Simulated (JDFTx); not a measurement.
# AgCl: single-point calculation at one volume of an equation of state

- system: AgCl (Fm-3m, 2 atoms in the cell)
- method: Kohn-Sham DFT of a periodic cell, PBEsol, PseudoDojo-SR-PBEsol-0.4.1-standard, no spin polarisation (JDFTx 1.7.0 (patched build))

The structure derives from an entry of the Crystallography Open Database. It belongs to a series of runs on one base structure; here: volume scaled by 1.06.

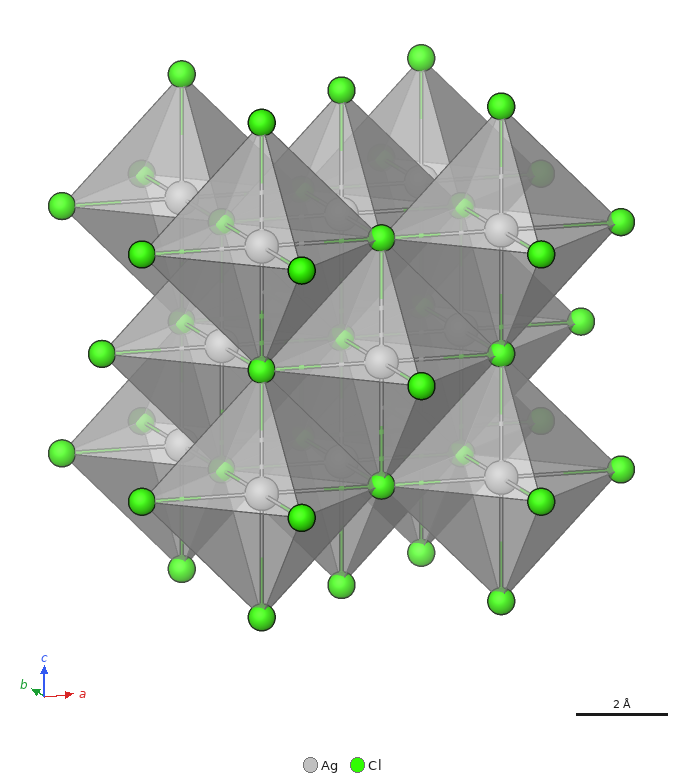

Figure 1. The structure as given in the input (polyhedral view of the cell 4 times as large as that of the calculation, set on its symmetry axes, seen slightly off an axis; polyhedra are completed across the faces of the cell). An atom can appear more than once, as a periodic image.

The input
```
lattice \
    0.0000000000     2.7886410693     2.7886410693 \
    2.7886410693     0.0000000000     2.7886410693 \
    2.7886410693     2.7886410693     0.0000000000
latt-scale 1.889726124626 1.889726124626 1.889726124626
coords-type Lattice
ion Ag     0.0000000000     0.0000000000     0.0000000000 1
ion Cl     0.5000000000     0.5000000000     0.5000000000 1

ion-species pseudo/Ag.upf
ion-species pseudo/Cl.upf
elec-cutoff 41 328
elec-ex-corr gga-PBEsol
kpoint-folding 8 8 8
elec-smearing Fermi 0.0018374661
elec-n-bands 19
electronic-SCF nIterations 100 energyDiffThreshold 1e-09
electronic-minimize nIterations 30 energyDiffThreshold 1e-7
forces-output-coords Cartesian

dump-name run.$VAR
dump End Ecomponents EigStats BandEigs Kpoints Forces Stress
```

Run as:
```bash
jdftx -c 2 -i AgCl.in -o AgCl.out
```

What the program printed
```
*************** JDFTx 1.7.0 (patched build) ***************

Input parsed successfully to the following command list (including defaults):

basis kpoint-dependent
coords-type Lattice
core-overlap-check vector
coulomb-interaction Periodic
davidson-band-ratio 1.1
dump End Forces BandEigs EigStats Ecomponents Stress Kpoints
dump-name run.$VAR
elec-cutoff 41 328
elec-eigen-algo Davidson
elec-ex-corr gga-PBEsol
elec-n-bands 19 1
elec-smearing Fermi 0.00183747
electronic-minimize  \
	dirUpdateScheme      FletcherReeves \
	linminMethod         DirUpdateRecommended \
	nIterations          30 \
	history              15 \
	knormThreshold       0 \
	maxThreshold         no \
	energyDiffThreshold  1e-07 \
	nEnergyDiff          2 \
	convergeAll          no \
	alphaTstart          1 \
	alphaTmin            1e-10 \
	updateTestStepSize   yes \
	alphaTreduceFactor   0.1 \
	alphaTincreaseFactor 3 \
	nAlphaAdjustMax      3 \
	wolfeEnergy          0.0001 \
	wolfeGradient        0.9 \
	abortOnFailedStep    no \
	fdTest               no
electronic-scf  \
	nIterations	100 \
	energyDiffThreshold	1e-09 \
	residualThreshold	1e-07 \
	mixFraction	0.5 \
	qMetric	0.8 \
	history	10 \
	nEigSteps	2 \
	eigDiffThreshold	1e-08 \
	mixedVariable	Density \
	qKerker	0.8 \
	qKappa	-1 \
	verbose	no \
	mixFractionMag	1.5
exchange-regularization WignerSeitzTruncated
fluid None
fluid-ex-corr lda-TF lda-PZ
fluid-gummel-loop 10 1.000000e-05
fluid-minimize  \
	dirUpdateScheme      PolakRibiere \
	linminMethod         DirUpdateRecommended \
	nIterations          100 \
	history              15 \
	knormThreshold       0 \
	maxThreshold         no \
	energyDiffThreshold  0 \
	nEnergyDiff          2 \
	convergeAll          no \
	alphaTstart          1 \
	alphaTmin            1e-10 \
	updateTestStepSize   yes \
	alphaTreduceFactor   0.1 \
	alphaTincreaseFactor 3 \
	nAlphaAdjustMax      3 \
	wolfeEnergy          0.0001 \
	wolfeGradient        0.9 \
	abortOnFailedStep    no \
	fdTest               no
fluid-solvent H2O 55.338 ScalarEOS \
	epsBulk 78.4 \
	pMol 0.92466 \
	epsInf 1.77 \
	Pvap 1.06736e-10 \
	sigmaBulk 4.62e-05 \
	Rvdw 2.61727 \
	Res 1.42 \
	tauNuc 343133 \
	poleEl 15 7 1
forces-output-coords Cartesian
ion Ag   0.000000000000000   0.000000000000000   0.000000000000000 1
ion Cl   0.500000000000000   0.500000000000000   0.500000000000000 1
ion-species pseudo/Ag.upf
ion-species pseudo/Cl.upf
ion-width 0
ionic-minimize  \
	dirUpdateScheme      L-BFGS \
	linminMethod         DirUpdateRecommended \
	nIterations          0 \
	history              15 \
	knormThreshold       0.0001 \
	maxThreshold         no \
	energyDiffThreshold  1e-06 \
	nEnergyDiff          2 \
	convergeAll          no \
	alphaTstart          1 \
	alphaTmin            1e-10 \
	updateTestStepSize   yes \
	alphaTreduceFactor   0.1 \
	alphaTincreaseFactor 3 \
	nAlphaAdjustMax      3 \
	wolfeEnergy          0.0001 \
	wolfeGradient        0.9 \
	abortOnFailedStep    no \
	fdTest               no
kpoint   0.000000000000   0.000000000000   0.000000000000  1.00000000000000
kpoint-folding 8 8 8
latt-move-scale 1 1 1
latt-scale 1.88973 1.88973 1.88973
lattice  \
	   0.000000000000000    2.788641069300000    2.788641069300000  \
	   2.788641069300000    0.000000000000000    2.788641069300000  \
	   2.788641069300000    2.788641069300000    0.000000000000000
lattice-minimize  \
	dirUpdateScheme      L-BFGS \
	linminMethod         DirUpdateRecommended \
	nIterations          0 \
	history              15 \
	knormThreshold       0 \
	maxThreshold         no \
	energyDiffThreshold  1e-06 \
	nEnergyDiff          2 \
	convergeAll          no \
	alphaTstart          1 \
	alphaTmin            1e-10 \
	updateTestStepSize   yes \
	alphaTreduceFactor   0.1 \
	alphaTincreaseFactor 3 \
	nAlphaAdjustMax      3 \
	wolfeEnergy          0.0001 \
	wolfeGradient        0.9 \
	abortOnFailedStep    no \
	fdTest               no
lcao-params -1 1e-06 0.00183747
pcm-variant GLSSA13
perturb-minimize  \
	nIterations            0 \
	algorithm              MINRES \
	residualTol            0.0001 \
	residualDiffThreshold  0.0001 \
	CGBypass               no \
	recomputeResidual      no
spintype no-spin
subspace-rotation-factor 1 yes
symmetries automatic
symmetry-threshold 0.0001

---------- Setting up symmetries ----------

Found 48 point-group symmetries of the bravais lattice
Found 48 space-group symmetries with basis
Applied RMS atom displacement 0 bohrs to make symmetries exact.

---------- Initializing the Grid ----------
R =
[            0      5.26977      5.26977  ]
[      5.26977            0      5.26977  ]
[      5.26977      5.26977            0  ]
unit cell volume = 292.688
G =
[  -0.596154   0.596154   0.596154  ]
[   0.596154  -0.596154   0.596154  ]
[   0.596154   0.596154  -0.596154  ]
Minimum fftbox size, Smin = [  64  64  64  ]
Chosen fftbox size, S = [  64  64  64  ]

---------- Initializing tighter grid for wavefunction operations ----------
R =
[            0      5.26977      5.26977  ]
[      5.26977            0      5.26977  ]
[      5.26977      5.26977            0  ]
unit cell volume = 292.688
G =
[  -0.596154   0.596154   0.596154  ]
[   0.596154  -0.596154   0.596154  ]
[   0.596154   0.596154  -0.596154  ]
Minimum fftbox size, Smin = [  44  44  44  ]
Chosen fftbox size, S = [  48  48  48  ]

---------- Exchange Correlation functional ----------
Initalized PBEsol GGA exchange.
Initalized PBEsol GGA correlation.

---------- Setting up pseudopotentials ----------
Width of ionic core gaussian charges (only for fluid interactions / plotting) set to 0

Reading pseudopotential file 'pseudo/Ag.upf':
  'Ag' pseudopotential, 'PBESOL' functional
  Generated using ONCVPSP code by D. R. Hamann
  19 valence electrons, 4 orbitals, 6 projectors, 1001 radial grid points, with lMax = 2
    4S    l: 0   occupation:  2.0   eigenvalue: -3.490036
    4P    l: 1   occupation:  6.0   eigenvalue: -2.150336
    4D    l: 2   occupation: 10.0   eigenvalue: -0.273895
    5S    l: 0   occupation:  1.0   eigenvalue: -0.162475
  Core radius for overlap checks: 1.53 bohrs.

Reading pseudopotential file 'pseudo/Cl.upf':
  'Cl' pseudopotential, 'PBESOL' functional
  Generated using ONCVPSP code by D. R. Hamann
  7 valence electrons, 2 orbitals, 6 projectors, 1001 radial grid points, with lMax = 2
    3S    l: 0   occupation:  2.0   eigenvalue: -0.757712
    3P    l: 1   occupation:  5.0   eigenvalue: -0.314633
  Core radius for overlap checks: 1.71 bohrs.

Initialized 2 species with 2 total atoms.

Folded 1 k-points by 8x8x8 to 512 k-points.

---------- Setting up k-points, bands, fillings ----------
Reduced to 29 k-points under symmetry.
Computing the number of bands and number of electrons
Calculating initial fillings.
nElectrons:  26.000000   nBands: 19   nStates: 29

----- Setting up reduced wavefunction bases (one per k-point) -----
average nbasis = 3669.814 , ideal nbasis = 3670.069

---------- Setting up ewald sum ----------
Optimum gaussian width for ewald sums = 2.393437 bohr.
Real space sum over 1331 unit cells with max indices [  5  5  5  ]
Reciprocal space sum over 2197 terms with max indices [  6  6  6  ]

---------- Allocating electronic variables ----------
Initializing wave functions:  linear combination of atomic orbitals
Note: number of bands (19) exceeds available atomic orbitals (14)
Ag pseudo-atom occupations:   s ( 2 1 )  p ( 6 )  d ( 10 )
Cl pseudo-atom occupations:   s ( 2 )  p ( 5 )
	FillingsUpdate:  mu: +0.321500321  nElectrons: 26.000000
LCAOMinimize: Iter:   0  F: -162.4061390203697215  |grad|_K:  1.734e-03  alpha:  1.000e+00
	FillingsUpdate:  mu: +0.314645376  nElectrons: 26.000000
LCAOMinimize: Iter:   1  F: -162.4147496753311373  |grad|_K:  1.032e-04  alpha:  5.053e-01  linmin: -2.279e-01  cgtest:  5.877e-01
LCAOMinimize: Encountered beta<0, resetting CG.
	FillingsUpdate:  mu: +0.313811514  nElectrons: 26.000000
LCAOMinimize: Iter:   2  F: -162.4147853062522131  |grad|_K:  1.760e-05  alpha:  6.401e-01  linmin:  8.238e-03  cgtest: -2.053e-02
	FillingsUpdate:  mu: +0.313753306  nElectrons: 26.000000
LCAOMinimize: Iter:   3  F: -162.4147862491948615  |grad|_K:  1.941e-06  alpha:  5.837e-01  linmin:  1.281e-03  cgtest:  3.405e-02
	FillingsUpdate:  mu: +0.313763654  nElectrons: 26.000000
LCAOMinimize: Iter:   4  F: -162.4147862674642511  |grad|_K:  1.992e-07  alpha:  9.270e-01  linmin: -4.758e-05  cgtest:  2.792e-03
LCAOMinimize: Converged (|Delta F|<1.000000e-06 for 2 iters).

-------- Electronic minimization -----------
Will mix electronic density at each iteration.
	FillingsUpdate:  mu: +0.313763654  nElectrons: 26.000000
	FillingsUpdate:  mu: +0.308581368  nElectrons: 26.000000
SCF: Cycle:  0   F: -162.442929548177290   dF: -2.814e-02   |Residual|: 5.005e-02   |deigs|: 1.109e-01
	FillingsUpdate:  mu: +0.303010467  nElectrons: 26.000000
SCF: Cycle:  1   F: -162.446215486985409   dF: -3.286e-03   |Residual|: 1.363e-02   |deigs|: 1.065e-02
	FillingsUpdate:  mu: +0.301230364  nElectrons: 26.000000
SCF: Cycle:  2   F: -162.446444778029615   dF: -2.293e-04   |Residual|: 4.203e-03   |deigs|: 2.961e-03
	FillingsUpdate:  mu: +0.301483543  nElectrons: 26.000000
SCF: Cycle:  3   F: -162.446450967817441   dF: -6.190e-06   |Residual|: 1.653e-03   |deigs|: 6.640e-04
	FillingsUpdate:  mu: +0.301354736  nElectrons: 26.000000
SCF: Cycle:  4   F: -162.446453735095645   dF: -2.767e-06   |Residual|: 7.645e-04   |deigs|: 3.003e-04
	FillingsUpdate:  mu: +0.301243016  nElectrons: 26.000000
SCF: Cycle:  5   F: -162.446454430514763   dF: -6.954e-07   |Residual|: 5.477e-04   |deigs|: 2.753e-04
	FillingsUpdate:  mu: +0.301290179  nElectrons: 26.000000
SCF: Cycle:  6   F: -162.446454818839754   dF: -3.883e-07   |Residual|: 1.513e-04   |deigs|: 1.557e-04
	FillingsUpdate:  mu: +0.301313623  nElectrons: 26.000000
SCF: Cycle:  7   F: -162.446454912236248   dF: -9.340e-08   |Residual|: 3.074e-05   |deigs|: 1.002e-04
	FillingsUpdate:  mu: +0.301315630  nElectrons: 26.000000
SCF: Cycle:  8   F: -162.446454939648817   dF: -2.741e-08   |Residual|: 4.162e-05   |deigs|: 8.402e-05
	FillingsUpdate:  mu: +0.301316054  nElectrons: 26.000000
SCF: Cycle:  9   F: -162.446454950301387   dF: -1.065e-08   |Residual|: 7.781e-06   |deigs|: 7.447e-05
	FillingsUpdate:  mu: +0.301316907  nElectrons: 26.000000
SCF: Cycle: 10   F: -162.446454954101853   dF: -3.800e-09   |Residual|: 1.082e-05   |deigs|: 8.461e-05
	FillingsUpdate:  mu: +0.301316404  nElectrons: 26.000000
SCF: Cycle: 11   F: -162.446454955398110   dF: -1.296e-09   |Residual|: 5.430e-06   |deigs|: 1.515e-04
	FillingsUpdate:  mu: +0.301315554  nElectrons: 26.000000
SCF: Cycle: 12   F: -162.446454955836487   dF: -4.384e-10   |Residual|: 1.999e-06   |deigs|: 1.024e-04
	FillingsUpdate:  mu: +0.301315601  nElectrons: 26.000000
SCF: Cycle: 13   F: -162.446454956002555   dF: -1.661e-10   |Residual|: 2.641e-06   |deigs|: 8.439e-05
SCF: Converged (|Delta E|<1.000000e-09 for 2 iters).

Setting wave functions to eigenvectors of Hamiltonian

# Stress tensor in Cartesian coordinates [Eh/a0^3]:
[   0.00011534            0            0  ]
[            0   0.00011534            0  ]
[            0            0   0.00011534  ]

# Ionic positions in lattice coordinates:
ion Ag   0.000000000000000   0.000000000000000   0.000000000000000 1
ion Cl   0.500000000000000   0.500000000000000   0.500000000000000 1

# Forces in Cartesian coordinates:
force Ag   0.000000000000000   0.000000000000000   0.000000000000000 1
force Cl   0.000000000000000  -0.000000000000000   0.000000000000000 1

# Energy components:
   Eewald =     -102.9296947611235851
       EH =       50.7076478325422286
     Eloc =     -150.4517516197425095
      Enl =        0.0400171308667497
      Exc =      -27.4416466612750085
 Exc_core =        8.8366139166730964
       KE =       58.7923595737045090
-------------------------------------
     Etot =     -162.4464545883545270
       TS =        0.0000003676480253
-------------------------------------
        F =     -162.4464549560025546

IonicMinimize: Iter:   0  F: -162.446454956002555  |grad|_K:        nan
IonicMinimize: None of the convergence criteria satisfied after 0 iterations.

#--- Lowdin population analysis ---
# oxidation-state Ag +0.554
# oxidation-state Cl -0.470

Dumping 'run.eigStats' ...
	eMin: -3.009556 at state 0 ( [ +0.000000 +0.000000 +0.000000 ] spin 0 )
	HOMO: +0.284840 at state 4 ( [ +0.000000 +0.000000 +0.500000 ] spin 0 )
	mu  : +0.301316
	LUMO: +0.312027 at state 0 ( [ +0.000000 +0.000000 +0.000000 ] spin 0 )
	eMax: +0.832855 at state 20 ( [ +0.000000 +0.500000 +0.500000 ] spin 0 )
	HOMO-LUMO gap: +0.027186
	Optical gap  : +0.109931 at state 1 ( [ +0.000000 +0.000000 +0.125000 ] spin 0 )
Done!
```

Results in brief

- outcome: converged
- space group (tolerance 0.01 Å): Fm-3m (225)
- electrons treated: 26
- free energy: −4420.3932 eV
- gap on the k-point mesh: 0.74 eV
- pressure: −3.39 GPa
- largest force (length of the vector): under 0.001 eV/Å
- hardware: 2 threads of Arm Neoverse N1, 24 GiB of memory available, shared host
- wall time: 1.9 min (CPU time 3.5 min)
- peak memory: 0.16 GiB
